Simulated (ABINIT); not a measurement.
Ga2O3 (R-3c), treated twice.

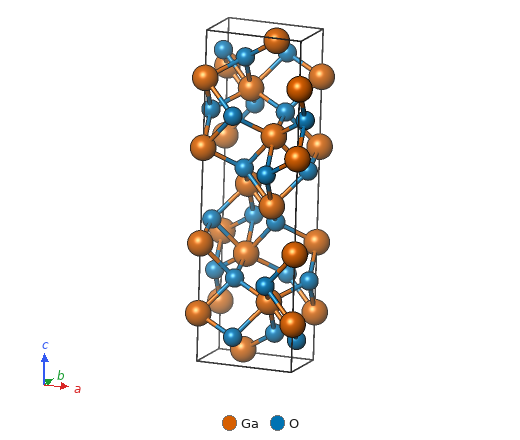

The structure (gallium orange, oxygen blue). Some periodic images of atoms are drawn too.

```
Ga O
1.0
     2.49870    1.44262    4.48355
    -2.49870    1.44262    4.48355
     0.00000   -2.88525    4.48355
Ga O
4 6
Cartesian
  0.0000 0.0000 11.5082
  0.0000 0.0000 8.6678
  0.0000 0.0000 1.9425
  0.0000 0.0000 4.7829
  0.7575 1.5732 5.6044
  0.9837 -1.4426 5.6044
  -1.7412 -0.1306 5.6044
  -0.7575 -1.5732 7.8462
  1.7412 0.1306 7.8462
  -0.9837 1.4426 7.8462
```

The cell and positions are those that the Materials Project relaxed with its own functionals (PBE, PBE+U or r2SCAN), kept fixed. This is not the form that Ga2O3 usually takes at ambient conditions.

The first (ABINIT, G0W0 on PBE, norm-conserving files, 2×2×2 mesh, 211 bands, screening to 106.1 eV, Godby-Needs plasmon pole) moved the gap on the mesh from 2.96 eV to 4.22 eV.

**Question.** What gap does the second give (ABINIT, G0W0 on PBE, norm-conserving files, 2×2×2 mesh, 211 bands, screening to 106.1 eV, contour deformation)?

4.19 eV, that is −0.03 eV from the first. These two treatments agree here; that need not hold for other pole counts or grids.

A denser mesh or path gives a starting gap of 2.82 eV: the GW mesh misses a band edge, so its gaps are not the fundamental one.

The 2×2×2 mesh is coarse for this cell, which bears on the long-range parts of exchange and screening.

Measured cost of this study's runs, whether or not they are used above (ABINIT, PBE, Ga2O3, 10 atoms, cutoff 45 Ha), on shared hosts:

| run | k-mesh | bands | screening cutoff | frequencies | hardware | wall time |
| --- | --- | --- | --- | --- | --- | --- |
| SCF | 4×4×4 | – | – | – | 8 MPI ranks of Arm Neoverse V2 | 71 s |
| states at fixed density | 2×2×2 | 231 | – | – | 4 MPI ranks × 2 threads of Arm Neoverse V2 | 59 s |
| screening | 2×2×2 | 211 | 3.9 Ha | plasmon pole | 8 MPI ranks of Arm Neoverse V2 | 68 s |
| G0W0 self-energy | 2×2×2 | 211 | 3.9 Ha | plasmon pole | 8 MPI ranks of Arm Neoverse V2 | 48 s |
| screening | 2×2×2 | 211 | 3.9 Ha | – | 8 MPI ranks of Arm Neoverse V2 | 72 s |
| G0W0 self-energy | 2×2×2 | 211 | 3.9 Ha | contour deformation | 8 MPI ranks of Arm Neoverse V2 | 39 s |

Each time is that of one step. Some steps read the files of earlier runs, which need not all be listed here.

[Paths, hosts, dates, memory and timing lines, banners, echoed tables and standing remarks are left out of the program output.]

[Logs are printed without paths, hosts, clocks, repeated set-up lines and the standing remarks that a program may print on its own settings, such as how far it seeks lower states.]

[Runs of the session that timed out or met a known fault of the program may be left out.]

[Hosts, paths, dates, database ids (printed as entryN), source tags and the programs' standing remarks are cut or masked in the printed files.]

[G0W0 gaps are taken among the corrected bands and points alone; a level outside them can change the order at an edge.]

[Where the unnamed code stands beside ABINIT at settings called matched, ABINIT's density can come from a denser mesh and the files from another edition; pairs whose starting gaps differed by over 0.03 eV were left out, so agreement reads better than it is.]
